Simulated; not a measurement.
# Gd₂Ti₂O₇: which moments are parallel?

Gd₂Ti₂O₇, cubic, space group Fd3̄m (No. 227). Collinear spins, PBEsol+U. Arrows show the moments; their direction in space is only a way to draw them. Other atoms are drawn small. Thin lines mark a cell that repeats in the calculation.

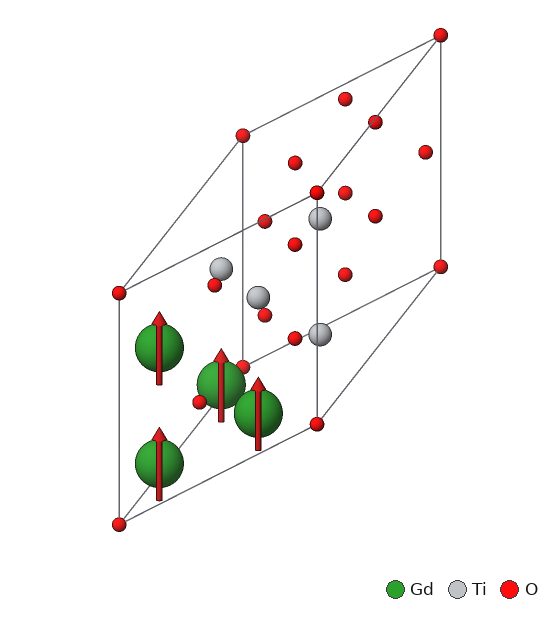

The Gd atoms carry 6.81 μB each, as the program attributes them to the atoms. All Gd moments point the same way: the order is ferromagnetic. One run doesn't tell whether another order has a lower energy.

Cost of the run (SCF, PBEsol+U, spin-polarised, Gd2Ti2O7, 22 atoms, k-mesh 4×4×4, cutoff 420 eV): 2.8 s of wall time on 1 × NVIDIA GB200 (shared by up to 2 runs) with 32 threads of Arm Neoverse V2, shared host.
